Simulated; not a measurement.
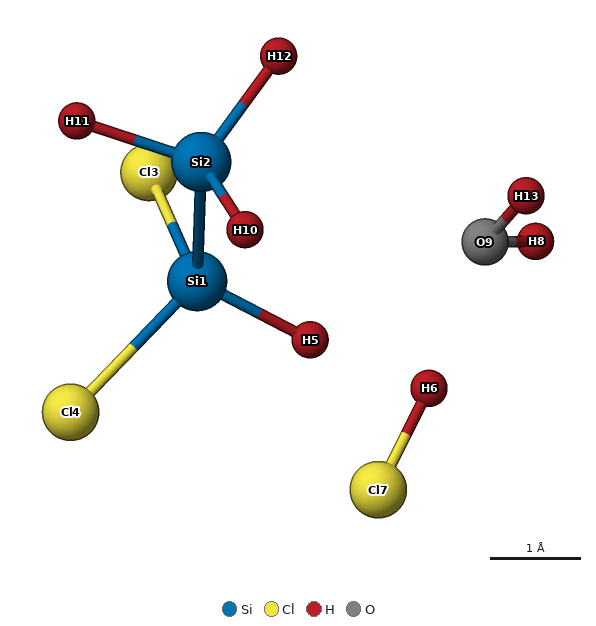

The structure as given in the input (ball-and-stick view, seen at a tilt; atoms are numbered from 1 in the order of the input).

## Run report: Si$_{2}$H$_{7}$Cl$_{3}$O, single-point calculation

System: Si$_{2}$H$_{7}$Cl$_{3}$O.
Method: RKS PBE0-D4/def2-TZVPP.

The geometry is the reactant side of a reaction. The reaction was set up to form Si1–Cl7, H6–O9 and Si2–H8 and to break Si1–Si2, H6–Cl7 and H8–O9 (atoms counted from 1 in the order of the input); sticks are drawn by distance alone. The geometry comes from this level: PBE0-D4/def2-TZVP.

Input
```yaml
crystal:
  periodic: [false, false, false]
  atoms:
    - {symbol: Si, position_ang: [-1.490396, -0.310611, -0.742513]}
    - {symbol: Si, position_ang: [0.521433, 0.645052, -1.445525]}
    - {symbol: Cl, position_ang: [-1.981508, -1.770155, -2.112887]}
    - {symbol: Cl, position_ang: [-2.965948, 1.112219, -0.738963]}
    - {symbol: H, position_ang: [-1.502137, -0.967992, 0.581519]}
    - {symbol: H, position_ang: [0.323664, 0.523474, 2.141564]}
    - {symbol: Cl, position_ang: [-0.474857, 1.471345, 2.537203]}
    - {symbol: H, position_ang: [1.142102, -1.700581, 1.754552]}
    - {symbol: O, position_ang: [1.331621, -0.818240, 1.424030]}
    - {symbol: H, position_ang: [1.025359, 1.636569, -0.463213]}
    - {symbol: H, position_ang: [0.253187, 1.320178, -2.742582]}
    - {symbol: H, position_ang: [1.531017, -0.425208, -1.655522]}
    - {symbol: H, position_ang: [2.286461, -0.715950, 1.462237]}
basis:
  gaussian: {orbitals: def2-TZVPP}
hamiltonian: {xc: pbe0, dispersion: d4}
output: {orbitals: {seedname: orbitals}}
```

Run on 4 CPU threads and a GPU, shared host.

Launched with:
```bash
dft run in.yaml --threads 4 --pin off --events-out ev --progress --plain --max-ram 66560MiB --backend cuda --devices 0, --max-vram 37GiB
```

Log
```
Functional definition: PBE0
  name "PBE0"
  cite "Adamo & Barone, J. Chem. Phys. 110, 6158 (1999) doi:10.1063/1.478522"
  cite "Perdew, Burke & Ernzerhof, Phys. Rev. Lett. 77, 3865 (1996) doi:10.1103/PhysRevLett.77.3865"
  parent pbe
  parameter a = 0.25
  parameter kappa = 0.804
  parameter beta = 0.06672455060314922
  exchange = (1 - a)*pbe_x(kappa = kappa, mu = beta*pi^2/3) + a*exact_x
  correlation = pbe_c(beta = beta)
2121 factors; their error is unknown
mean field evaluation 1: about -55464.7752 eV, gradient 4.9e1 eV
mean field evaluation 2: about -55460.7036 eV, gradient 7.0e1 eV
mean field evaluation 4: about -55468.7523 eV, gradient 1.9e0 eV
mean field evaluation 8: about -55468.7553 eV, gradient 1.7e-1 eV
mean field evaluation 16: about -55468.8884 eV, gradient 1.8e-4 eV
mean field -55468.88837935 eV, -2038.4440497783 hartree, gradient 4.8e-5 eV, S^2 0.000000; 0 other end points of the search recorded, 0 dependent functions left out
reference -55468.88841872 eV, -2038.4440512251 hartree; 47, 47 occupied and 292, 292 virtual orbitals, 2121 factors
Total energy: -55469.22686205 eV, -2038.4564887879 hartree
```

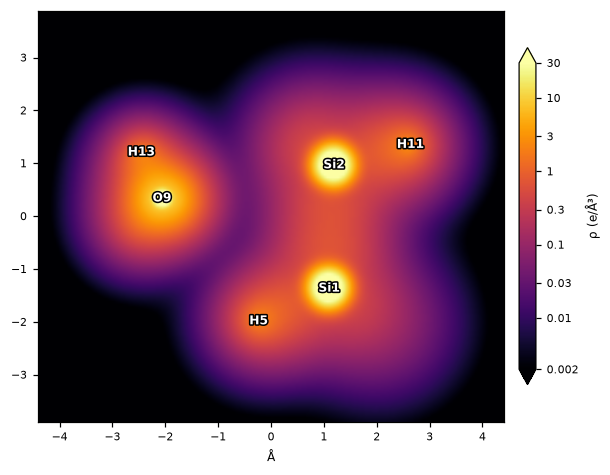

Electron density on the plane of atoms Si1, Si2 and H11. The section cuts through Si, H and O sites. Si–Si (2.34 Å): ρ is about 0.66 e/Å³ halfway. O–H (0.96 Å): ρ at the midpoint is about 3.8 e/Å³, with its minimum of 2.5 e/Å³ about 0.8 Å from O.

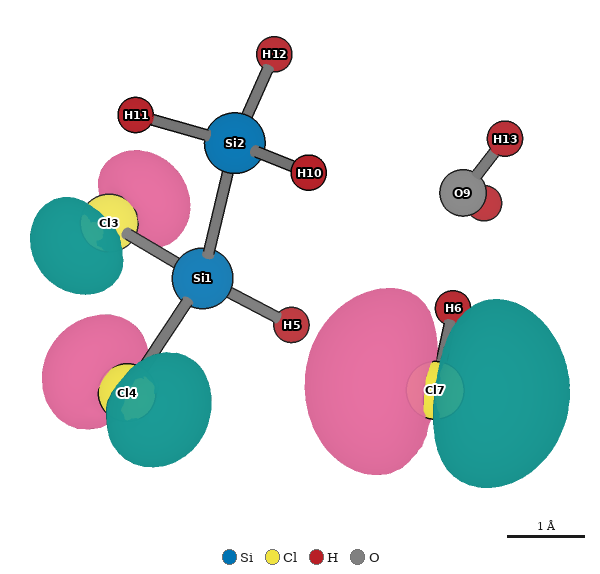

One frontier orbital at ±0.1 Å⁻³ᐟ² (teal and pink are the two phases), seen at a tilt. The HOMO−1, at −8.84 eV.

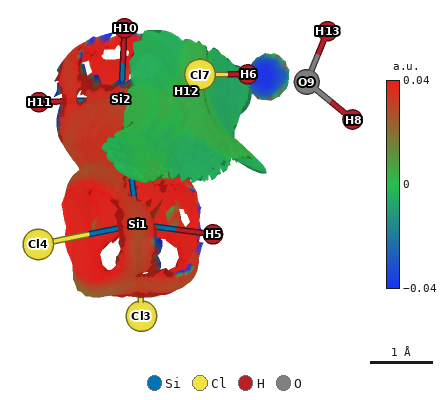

Non-covalent interaction (NCI) plot: the surface where the reduced density gradient is 0.6, for densities under 0.05 a.u., coloured by sign(λ₂)ρ; seen at an oblique angle. Between Si2 on one side and O9 on the other: a weak, van der Waals-like contact (green)

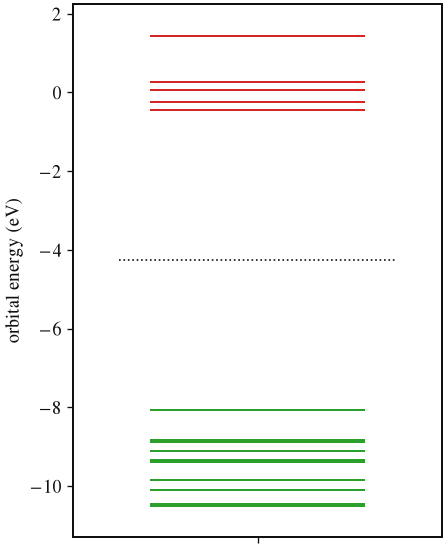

Orbital energies near the frontier; the dotted line parts filled from empty levels, and levels within 0.02 eV of each other stand side by side. Highest filled −8.06 eV, lowest empty −0.46 eV, 7.60 eV apart.

Summary

- outcome: converged
- total energy: −55469.2269 eV
- mean-field energy: −55468.8884 eV
- dispersion energy: −0.3384 eV
- SCF solution under orbital rotations: stable
- HOMO: −8.06 eV
- LUMO: −0.46 eV
- wall time: 8.5 s (CPU time 5.4 s; the host was busy)
- peak memory: 0.87 GiB

Hardware used: one NVIDIA H100 GPU, with 4 threads of AMD EPYC 7R13. The machine and GPU were shared, and the program was a development build.
